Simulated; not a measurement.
# SnP seen along its three axes

SnP, tetragonal, space group I4mm (No. 107), with a = 3.820 Å and c = 5.935 Å. Cell and atoms were relaxed with PBEsol.

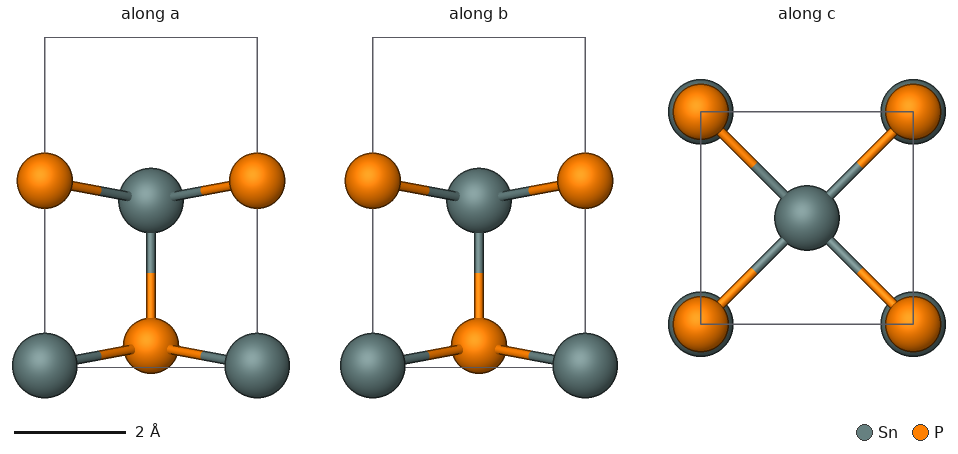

Down c the outline of the cell is a square, 3.82 Å on a side. The other two views show the cell's height c = 5.94 Å.

Atoms that lie behind one another merge in such a view: the 10 balls drawn show at 6 places down a, 6 places down b and 5 places down c.

The run says nothing on whether this crystal structure is the stable one.

Cost of the run (cell relaxation, PBEsol, SnP, 2 atoms, k-mesh 14×14×14, cutoff 420 eV): 12 s of wall time on 4 threads of Arm Neoverse V2, shared host.
